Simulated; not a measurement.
**Sc_Ca in CaO (Fm-3m), charge +1**

One charge state (+1) of a substitutional impurity in CaO (Fm-3m), run in a cell of 54 host atoms with 1 Ca taken out and 1 Sc put in.

Calculated with an electronic-structure code; plane-wave PAW DFT, r2SCAN; relaxation and single points of a defect supercell at fixed charge in a uniform background.

## Step 1: Set-up

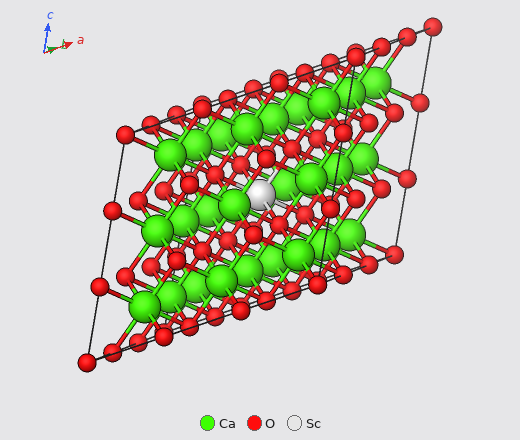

Start, viewed slightly off an axis; calcium green, oxygen red, scandium white. Bonds to atoms that aren't drawn are left out. Some periodic images of atoms are drawn too.

The cell holds 54 atoms: 26 Ca, 27 O and 1 Sc. Cell: a = 10.173 Å, b = 10.173 Å, c = 10.173 Å, α = 60.0°, β = 60.0°, γ = 60.0°. It derives from CaO (space group Fm-3m). Nearest the centre at fractional (0.667, 0.667, 0.333): Sc51 at 0.00 Å, O28 at 2.40 Å, O44 at 2.40 Å, O32 at 2.40 Å, O34 at 2.40 Å, O46 at 2.40 Å, O50 at 2.40 Å, Ca21 at 3.39 Å. The cell carries charge +1.

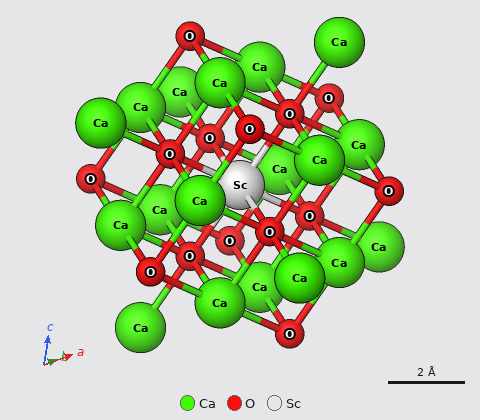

The atoms within 5 Å of the centre.

Known beforehand: the electronic dielectric constant, 3.85, and the static one, 16.67, computed on the host (DFPT, PBEsol, on the r2SCAN cell), and a cell off the functional's own equilibrium shifts the ionic part.

The cell's shortest repeat is 10.2 Å.

## Step 2: Relaxation, r2SCAN

Random displacements of about 0.05 Å break the site symmetry at the start, so that the relaxation can reach a distorted minimum if there is one. Forces are taken at one point at (¼, ¼, ¼). The cell holds 1 electron fewer than the neutral one, with a uniform background that keeps it neutral on the whole.

qp1.relax/input.yaml reads:

```yaml
crystal:
  lattice:
    - [0.0, 7.19307716, 7.19307716]
    - [7.19307716, 0.0, 7.19307716]
    - [7.19307716, 7.19307716, 0.0]
  atoms:
    - { symbol: Ca, position: [0.0, 0.0, 0.0] }
    - { symbol: O, position: [0.16666667, 0.16666667, 0.16666667] }
    - { symbol: Ca, position: [0.0, 0.0, 0.33333333] }
    - { symbol: O, position: [0.16666667, 0.16666667, 0.5] }
    - { symbol: Ca, position: [0.0, 0.0, 0.66666667] }
    - { symbol: O, position: [0.16666667, 0.16666667, 0.83333333] }
    - { symbol: Ca, position: [0.0, 0.33333333, 0.0] }
    - { symbol: O, position: [0.16666667, 0.5, 0.16666667] }
    - { symbol: Ca, position: [0.0, 0.33333333, 0.33333333] }
    - { symbol: O, position: [0.16666667, 0.5, 0.5] }
    - { symbol: Ca, position: [0.0, 0.33333333, 0.66666667] }
    - { symbol: O, position: [0.16666667, 0.5, 0.83333333] }
    - { symbol: Ca, position: [0.0, 0.66666667, 0.0] }
    - { symbol: O, position: [0.16666667, 0.83333333, 0.16666667] }
    - { symbol: Ca, position: [0.0, 0.66666667, 0.33333333] }
    - { symbol: O, position: [0.16666667, 0.83333333, 0.5] }
    - { symbol: Ca, position: [0.0, 0.66666667, 0.66666667] }
    - { symbol: O, position: [0.16666667, 0.83333333, 0.83333333] }
    - { symbol: Ca, position: [0.33333333, 0.0, 0.0] }
    - { symbol: O, position: [0.5, 0.16666667, 0.16666667] }
    - { symbol: Ca, position: [0.33333333, 0.0, 0.33333333] }
    - { symbol: O, position: [0.5, 0.16666667, 0.5] }
    - { symbol: Ca, position: [0.33333333, 0.0, 0.66666667] }
    - { symbol: O, position: [0.5, 0.16666667, 0.83333333] }
    - { symbol: Ca, position: [0.33333333, 0.33333333, 0.0] }
    - { symbol: O, position: [0.5, 0.5, 0.16666667] }
    - { symbol: Ca, position: [0.33333333, 0.33333333, 0.33333333] }
    - { symbol: O, position: [0.5, 0.5, 0.5] }
    - { symbol: Ca, position: [0.33333333, 0.33333333, 0.66666667] }
    - { symbol: O, position: [0.5, 0.5, 0.83333333] }
    - { symbol: Ca, position: [0.33333333, 0.66666667, 0.0] }
    - { symbol: O, position: [0.5, 0.83333333, 0.16666667] }
    - { symbol: Ca, position: [0.33333333, 0.66666667, 0.33333333] }
    - { symbol: O, position: [0.5, 0.83333333, 0.5] }
    - { symbol: Ca, position: [0.33333333, 0.66666667, 0.66666667] }
    - { symbol: O, position: [0.5, 0.83333333, 0.83333333] }
    - { symbol: Ca, position: [0.66666667, 0.0, 0.0] }
    - { symbol: O, position: [0.83333333, 0.16666667, 0.16666667] }
    - { symbol: Ca, position: [0.66666667, 0.0, 0.33333333] }
    - { symbol: O, position: [0.83333333, 0.16666667, 0.5] }
    - { symbol: Ca, position: [0.66666667, 0.0, 0.66666667] }
    - { symbol: O, position: [0.83333333, 0.16666667, 0.83333333] }
    - { symbol: Ca, position: [0.66666667, 0.33333333, 0.0] }
    - { symbol: O, position: [0.83333333, 0.5, 0.16666667] }
    - { symbol: Ca, position: [0.66666667, 0.33333333, 0.33333333] }
    - { symbol: O, position: [0.83333333, 0.5, 0.5] }
    - { symbol: Ca, position: [0.66666667, 0.33333333, 0.66666667] }
    - { symbol: O, position: [0.83333333, 0.5, 0.83333333] }
    - { symbol: Ca, position: [0.66666667, 0.66666667, 0.0] }
    - { symbol: O, position: [0.83333333, 0.83333333, 0.16666667] }
    - { symbol: Sc, position: [0.66666667, 0.66666667, 0.33333333] }
    - { symbol: O, position: [0.83333333, 0.83333333, 0.5] }
    - { symbol: Ca, position: [0.66666667, 0.66666667, 0.66666667] }
    - { symbol: O, position: [0.83333333, 0.83333333, 0.83333333] }
  host:
    repeats: [3, 3, 3]
    atoms:
      - { symbol: Ca, position: [0.0, 0.0, 0.0] }
      - { symbol: O, position: [0.5, 0.5, 0.5] }
total_charge: 1
basis:
  ecutwfc: 500
  xc_grid: 2
hamiltonian:
  xc: r2scan
  pseudopotentials: { kind: paw, paw: { folder: soft_1 } }
kpoints:
  mp_grid: { grid: [1, 1, 1], shift: [0.25, 0.25, 0.25] }
scf:
  occupations: { method: fixed }
  max_iter: 80
output:
  forces: true
  charged_corrections:
    epsilon: 3.85
    static_epsilon: 16.67
    defect_position: [0.666667, 0.666667, 0.333333]
relax:
  f_tol: 0.02
  max_steps: 80
  random_displacement: { amplitude: 0.05, seed: 5620 }
checkpoint:
  write: "../qp1.relax.run"
  compress: false
  write_wavefunctions: true
  write_every: 100000
```

Started as:

```sh
$ dft run input.yaml --threads 4 --pin off --max-ram 15073MiB --backend cpu --events-out ev --progress --plain --runs-dir out
```

Numbers of over 12 decimals in the logs are rounded to 6 here.

Log:

```text
[... repeated set-up lines and file paths are left out, and long positions are rounded to six places ...]
Engine: dft, x86_64-unknown-linux-gnu
Pseudopotentials: kind: paw
Pseudopotential: Ca, paw, valence charge 10, recommended cutoff 500 eV (meta_gga), soft_1/Ca.paw
Pseudopotential: O, paw, valence charge 6, recommended cutoff 500 eV (meta_gga), soft_1/O.paw
Pseudopotential: Sc, paw, valence charge 11, recommended cutoff 500 eV (meta_gga), soft_1/Sc.paw
Functional definition: r2SCAN
  parameter k0 = 0.174
  parameter k1 = 0.065
  parameter a1 = 4.9479
  exchange = r2scan_x(k0 = k0, k1 = k1, a1 = a1)
  correlation = r2scan_c
Crystal: 54 atoms, lattice volume = 744.345 Å³
Basis set: ecut = 500 eV, 18883 PW (Γ), exchange–correlation on 150×150×150 points (8 copies of the dense FFT grid, shifted against one another)
Bands: 270, of which v1, the nominal top of the filled ones, is band 216 counted from 1 (215 counted from 0)
Symmetry: 1 space group operations
k-points: 1
Non-local potential: Ca, projectors of the file, l = 0: 3, l = 1: 2, l = 2: 2
Non-local potential: O, projectors of the file, l = 0: 2, l = 1: 2, l = 2: 1
Non-local potential: Sc, projectors of the file, l = 0: 3, l = 1: 2, l = 2: 3, l = 3: 1
PAW form: soft (Blöchl's): semilocal exchange-correlation on the pseudo side does not see the compensation charge
PAW frozen core: Ca, regenerated for the run's functional (the file was generated under x = pbe(κ = 0.804, μ = 0.219515), c = pbe(β = 0.066725))
PAW frozen core: O, regenerated for the run's functional (the file was generated under x = pbe(κ = 0.804, μ = 0.219515), c = pbe(β = 0.066725))
PAW frozen core: Sc, regenerated for the run's functional (the file was generated under x = pbe(κ = 0.804, μ = 0.219515), c = pbe(β = 0.066725))
PAW one-centre angular grid: Ca, 302 points (default); XC on 160 Gauss nodes
PAW one-centre angular grid: O, 302 points (default); XC on 160 Gauss nodes
PAW one-centre angular grid: Sc, 590 points (default); XC on 224 Gauss nodes
Initial density: superposition of atomic densities (chi_scale 0.1, normalization cell, long waves kept (reshape's long-wave potential 0.08 eV rms))
Initial wavefunctions: pseudopotential atomic-orbital guess
Functional: x = r2scan, c = r2scan; τ floored in thin density (d = 2e-4 eV/Å³)
SCF iter   1: F=—  HF=-64974.037901 eV  |F-HF|=—  |Δ(HF+E_count)|=         —  Δρ=8.43e-2  dr2=5.08e1  dr2_τ=1.20e0  ethr=3.10e-3  ⟨swp⟩=6.0  Hψ=968  notcnv=0  defer=54
preconditioner: auto → Resta (q_TF=auto, 2.492 Å⁻¹)  ε∞=3.1  [insulator: Δε(μ)=3.267 eV  Ē_g=18.355 eV  n_scr=180 (ndim 8)  ℏωp=26.5 eV  f_vac=0.000  ε∞_Penn≈3.1]
SCF iter   2: F=—  HF=-64968.227690 eV  |F-HF|=—  |Δ(HF+E_count)|=    5.81e0  Δρ=3.50e-2  dr2=1.11e1  dr2_τ=1.37e0  ethr=3.10e-3  ⟨swp⟩=7.0  Hψ=524  notcnv=0  defer=51
SCF iter   3: F=—  HF=-64967.919666 eV  |F-HF|=—  |Δ(HF+E_count)|=   3.08e-1  Δρ=1.79e-2  dr2=2.26e0  dr2_τ=2.21e-1  ethr=2.58e-3  ⟨swp⟩=4.0  Hψ=378  notcnv=0  defer=51
SCF iter   4: F=—  HF=-64968.711153 eV  |F-HF|=—  |Δ(HF+E_count)|=   7.91e-1  Δρ=8.48e-3  dr2=6.87e-1  dr2_τ=2.69e-2  ethr=5.23e-4  ⟨swp⟩=4.0  Hψ=443  notcnv=0  defer=51
SCF iter   5: F=—  HF=-64968.764061 eV  |F-HF|=—  |Δ(HF+E_count)|=   5.29e-2  Δρ=3.58e-3  dr2=9.39e-2  dr2_τ=9.03e-3  ethr=1.59e-4  ⟨swp⟩=5.0  Hψ=491  notcnv=0  defer=52
SCF iter   6: F=—  HF=-64968.755039 eV  |F-HF|=—  |Δ(HF+E_count)|=   9.02e-3  Δρ=6.60e-4  dr2=2.88e-3  dr2_τ=3.61e-4  ethr=2.17e-5  ⟨swp⟩=3.0  Hψ=334  notcnv=0  defer=52
SCF iter   7: F=—  HF=-64968.757578 eV  |F-HF|=—  |Δ(HF+E_count)|=   2.54e-3  Δρ=2.10e-4  dr2=1.93e-4  dr2_τ=3.15e-5  ethr=6.66e-7  ⟨swp⟩=2.0  Hψ=353  notcnv=0  defer=52
SCF iter   8: F=—  HF=-64968.757833 eV  |F-HF|=—  |Δ(HF+E_count)|=   2.55e-4  Δρ=8.18e-5  dr2=3.89e-5  dr2_τ=4.52e-6  ethr=4.46e-8  ⟨swp⟩=2.0  Hψ=437  notcnv=0  defer=52
SCF iter   9: F=-64968.757827 eV  HF=-64968.757827 eV  |F-HF|=3.50e-7  |Δ(HF+E_count)|=   5.60e-6  Δρ=1.81e-5  dr2=1.83e-6  dr2_τ=2.65e-7  ethr=2.31e-9  ⟨swp⟩=4.0  Hψ=751  notcnv=0
SCF 1 converged in 9 iterations: F = -64968.757827 eV  dr2 = 1.83e-6
  greatest PAW one-centre occupation: 0.998 electrons in one spin orbital (limit 2), on the Sc atom at site 50 (counted from 0), in its partial waves of l = 0
relax step   1: F+E_penalty+E_count = -64968.75782695 eV  Δ(F+E_penalty+E_count) = +0.000e0 eV  max|allowed force component| = 1.939e0 eV/Å  Δτ_max = 0.0000 Å  (9 SCF iters, dr2 threshold 1.00e-5 eV, accepted)
[... the SCF cycles and remarks between the steps are left out from here to the last step ...]
relax step   2: F+E_penalty+E_count = -64969.66825173 eV  Δ(F+E_penalty+E_count) = -9.104e-1 eV  max|allowed force component| = 1.019e0 eV/Å  Δτ_max = 0.1971 Å  (6 SCF iters, dr2 threshold 1.00e-4 eV, accepted)
relax step   3: F+E_penalty+E_count = -64970.26260872 eV  Δ(F+E_penalty+E_count) = -5.944e-1 eV  max|allowed force component| = 5.321e-2 eV/Å  Δτ_max = 0.0716 Å  (6 SCF iters, dr2 threshold 6.49e-5 eV, accepted)
SCF iter   1: F=—  HF=-64970.261870 eV  |F-HF|=—  |Δ(HF+E_count)|=         —  Δρ=2.11e-4  dr2=3.45e-4  dr2_τ=4.10e-3  ethr=1.29e-6  ⟨swp⟩=5.0  Hψ=508  notcnv=0  defer=52
SCF iter   2: F=—  HF=-64970.262070 eV  |F-HF|=—  |Δ(HF+E_count)|=   2.00e-4  Δρ=9.05e-5  dr2=6.05e-5  dr2_τ=7.14e-6  ethr=7.98e-8  ⟨swp⟩=2.0  Hψ=504  notcnv=0  defer=52
SCF iter   3: F=—  HF=-64970.263486 eV  |F-HF|=—  |Δ(HF+E_count)|=   1.42e-3  Δρ=4.30e-5  dr2=1.19e-5  dr2_τ=1.84e-6  ethr=1.40e-8  ⟨swp⟩=2.0  Hψ=408  notcnv=0  defer=48
SCF iter   4: F=—  HF=-64970.263486 eV  |F-HF|=—  |Δ(HF+E_count)|=   3.52e-7  Δρ=1.30e-5  dr2=9.68e-7  dr2_τ=1.43e-7  ethr=2.75e-9  ⟨swp⟩=2.0  Hψ=330  notcnv=0  defer=48
SCF iter   5: F=-64970.263486 eV  HF=-64970.263486 eV  |F-HF|=8.31e-9  |Δ(HF+E_count)|=   2.48e-7  Δρ=3.25e-6  dr2=7.63e-8  dr2_τ=1.30e-8  ethr=2.31e-11  ⟨swp⟩=2.0  Hψ=901  notcnv=0
SCF 4 converged in 5 iterations: F = -64970.263486 eV  dr2 = 7.63e-8
relax step   4: F+E_penalty+E_count = -64970.26348639 eV  Δ(F+E_penalty+E_count) = -8.777e-4 eV  max|allowed force component| = 1.425e-2 eV/Å  Δτ_max = 0.0042 Å  (5 SCF iters, accepted)
NSCF: frozen V_eff on 1 k-points
the band table was solved once a step of the walk had ended and its energy, with any forces and stress, was formed, with the checks that follow a solve (1209 applications of the Hamiltonian). They found nothing against the state; [...]
iter 1 solved again at ethr=1.77e-11 eV; its pass at ethr=3.10e-3 eV (dr2=7.65e-8 eV) is discarded
SCF iter   1: F=—  HF=-64970.263486 eV  |F-HF|=—  |Δ(HF+E_count)|=         —  Δρ=3.25e-6  dr2=7.63e-8  dr2_τ=1.30e-8  ethr=1.77e-11  ⟨swp⟩=1.0  Hψ=751  notcnv=0
SCF iter   2: F=-64970.263486 eV  HF=-64970.263486 eV  |F-HF|=8.09e-9  |Δ(HF+E_count)|=   1.33e-8  Δρ=1.98e-6  dr2=2.90e-8  dr2_τ=2.39e-9  ethr=1.77e-11  ⟨swp⟩=3.0  Hψ=571  notcnv=0
SCF 5 converged in 2 iterations: F = -64970.263486 eV  dr2 = 2.90e-8
NSCF: frozen V_eff on 1 k-points
the band table was solved once a step of the walk had ended and its energy, with any forces and stress, was formed, with the checks that follow a solve (880 applications of the Hamiltonian). They found nothing against the state; [...]
SCF converged after 2 iterations
Free energy (F): -64970.263486 eV
Harris-Foulkes:  -64970.263486 eV  (|F-HF|=8.09e-9)
Internal energy: -64970.263486 eV  (E = F + TS)
E sigma→0 (E₀):  -64970.263486 eV
Fermi energy:    7.378418 eV
--- Per-component energies (eV) ---
  E_band       = -3110.649331
  E_kinetic    = 11452.200995
  E_local      = -24221.797614  (includes V_loc(G=0)·N_el)
  E_nonlocal   = 3860.596137
  E_hartree    = 8071.417889
  E_xc         = -5349.440794
  E_vxc        = -7616.813809  (∫ρ·V_xc dr)
  E_paw        = -28090.664256  (= ΣΔE_a)
  E_vpaw       = -3196.682563  (= ΣTr[D̂ρ^β])
  E_aug_tail   = 0.007285  (compensation charges beyond the density's cutoff)
  E_vtau       = 469.005406  (kinetic-family band-sum trace: ∫τ·v_τ [+ j·A + Jᵃ·Aᵃ] dr)
  E_ewald      = -30685.744922
  E_core_change = -6.838206  (= ΣΔE_core)
  E_smearing   = -0.000000  (= −TS)
  E_closure    = 0.000000  (closes the sum)
  E_deformation_potential = 19.288891  (in the stress; not in F)
  Σ components = -64970.263486   (vs F -64970.263486, Δ=0.00e0)
--- Forces (eV/Å), atoms counted from 1 ---
  atom   1  Ca     0.00189559     0.00401836    -0.00186823
  atom   2  O      0.00197014    -0.00021896    -0.00089173
  [... 25 atoms left out ...]
  atom  28  O     -0.00128690     0.00328719    -0.00187606
  [... 3 atoms left out ...]
  atom  32  O     -0.00100810     0.00163627     0.00254028
  atom  33  Ca     0.00211383     0.00070179    -0.00064647
  atom  34  O     -0.00857498    -0.00119267    -0.00069589
  atom  35  Ca    -0.00272431     0.00384449     0.00105606
  [... 8 atoms left out ...]
  atom  44  O     -0.00832439     0.00390703     0.00345423
  atom  45  Ca     0.00088746    -0.00041375     0.00040207
  atom  46  O     -0.00276727    -0.00069212    -0.00041419
  [... 3 atoms left out ...]
  atom  50  O     -0.00529669    -0.00041141     0.00187104
  atom  51  Sc     0.01405173    -0.00511845    -0.00410595
  [... 3 atoms left out ...]
  max |Σ_I F_I| component: 7.79e-2 eV/Å
--- Charged-cell corrections in eV (Makov–Payne, q = +1.000 e, ε = 16.670) ---
  F (periodic)     = -64970.263486  (uncorrected; the corrections below are reported, never added to it)
  E_corr1          = +0.137647  (monopole, q²α_M/2εL)
  F Makov-Payne    = -64970.125839  (F + E_corr1; no measured alignment; for a localised charge, not one spread in a band: unchecked)
  no potential alignment in this run, which stands beside a crystal: run the host's input off dft write-host-input, and read the two finished runs by dft place-levels (neither reads a slab, a wire or a sheet, whose cell leaves a vacuum)
--- Band table (eV) ---
  k-point 0: bands = ["-41.9524", "-31.6968", "-31.6597", "-31.6584", [... 262 left out ...] "15.6509", "15.6514", "15.8276", "15.8281"]
--- Relaxed structure (4 steps of the walk, 4 accepted, 0 SCFs on fresh bases) ---
  F+E_penalty+E_count = -64970.26348639 eV   max|allowed force component| = 1.425e-2 eV/Å
  atoms:
    - { symbol: Ca, position: [0.001363, 0.000311, -0.000448] }
    - { symbol: O, position: [0.167387, 0.166277, 0.165945] }
    [... 25 atoms left out ...]
    - { symbol: O, position: [0.513584, 0.512622, 0.487390] }
    [... 3 atoms left out ...]
    - { symbol: O, position: [0.513553, 0.820115, 0.179877] }
    - { symbol: Ca, position: [0.334285, 0.666241, 0.333580] }
    - { symbol: O, position: [0.513358, 0.820204, 0.487590] }
    - { symbol: Ca, position: [0.334242, 0.666301, 0.666676] }
    [... 8 atoms left out ...]
    - { symbol: O, position: [0.820888, 0.512732, 0.180064] }
    - { symbol: Ca, position: [0.667302, 0.333117, 0.333665] }
    - { symbol: O, position: [0.821073, 0.512488, 0.487362] }
    [... 3 atoms left out ...]
    - { symbol: O, position: [0.821004, 0.820020, 0.179901] }
    - { symbol: Sc, position: [0.667503, 0.666136, 0.333459] }
    [... 3 atoms left out ...]
```

The job ended after 61 s (4 threads of Intel Xeon Platinum 8259CL at 2.50GHz (Skylake/Cascade Lake), shared host; peak memory 2 GiB).

Step by step:

| step | energy less that of the first step (eV) | largest force component (eV/Å) |
| --- | --- | --- |
| 1 | 0.0000 | 1.9386 |
| 2 | -0.9104 | 1.0189 |
| 3 | -1.5048 | 0.0532 |
| 4 | -1.5057 | 0.0142 |

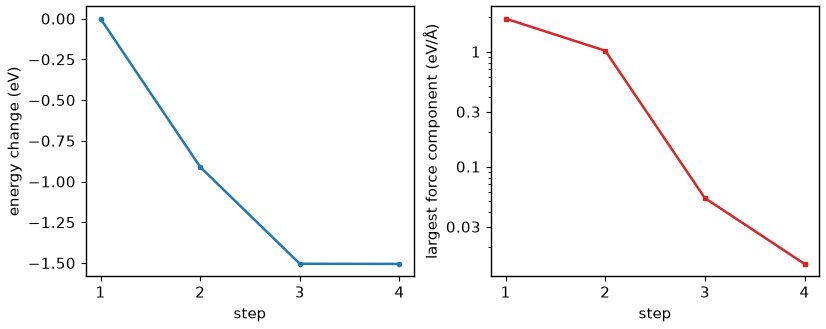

Energy and largest force along the relaxation.

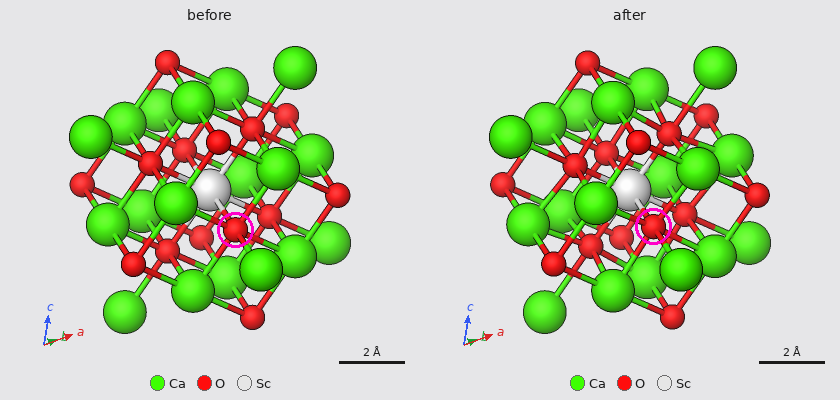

Before and after: the atoms that start within 5 Å of the centre. O44, which moves most, is ringed if it is among them.

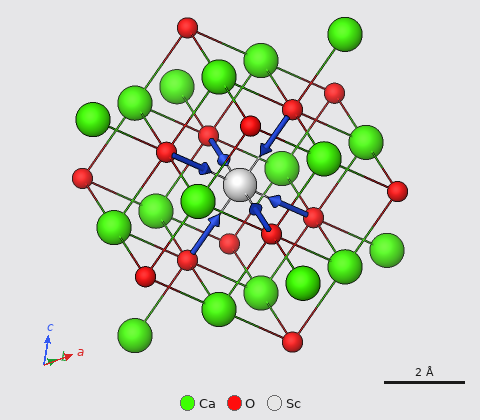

Displacements in the relaxation from the typed sites near the centre, exaggerated, the mean shift taken out; the longest in the cell stands for 0.19 Å.

The atoms that moved most (Å, from the sites as typed, ahead of the random displacement, the mean shift of all atoms taken out):

| atom | dx | dy | dz | length |
| --- | --- | --- | --- | --- |
| O44 | 0.189 | 0.000 | 0.000 | 0.189 |
| O28 | 0.001 | 0.000 | 0.187 | 0.187 |
| O50 | 0.000 | 0.000 | -0.186 | 0.186 |
| O46 | 0.000 | -0.186 | 0.000 | 0.186 |
| O32 | 0.001 | 0.186 | 0.000 | 0.186 |
| O34 | -0.183 | 0.000 | 0.000 | 0.183 |
| Ca29 | 0.000 | 0.000 | -0.011 | 0.011 |
| O24 | 0.000 | -0.008 | -0.007 | 0.010 |

The largest force component ends at 0.0142 eV/Å, within the tolerance of 0.02 eV/Å. The energy fell by 1.51 eV, counted from the randomly displaced start.

Neighbours of Sc51 at the end:

| atom | distance (Å) |
| --- | --- |
| O44 | 2.207 |
| O50 | 2.211 |
| O28 | 2.211 |
| O46 | 2.212 |
| O32 | 2.212 |
| O34 | 2.217 |
| Ca9 | 3.387 |
| Ca13 | 3.387 |
| Ca49 | 3.388 |
| Ca45 | 3.388 |
| Ca15 | 3.388 |
| Ca47 | 3.388 |
| Ca33 | 3.389 |
| Ca37 | 3.389 |
| Ca53 | 3.389 |
| Ca39 | 3.389 |

[end of part 1 of 2]

[Logs are printed without paths, hosts, clocks, repeated set-up lines and the standing remarks that a program may print on its own settings, such as how far it seeks lower states.]

[Hosts, paths, dates, database ids (printed as entryN), source tags and the programs' standing remarks are cut or masked in the printed files.]

[A defect's name tells the site on which it was built; relaxed atoms can leave that site.]

[For some hosts the program warned that the k-mesh of the response run may be too coarse for force constants and the static dielectric constant; such warnings are not shown here.]
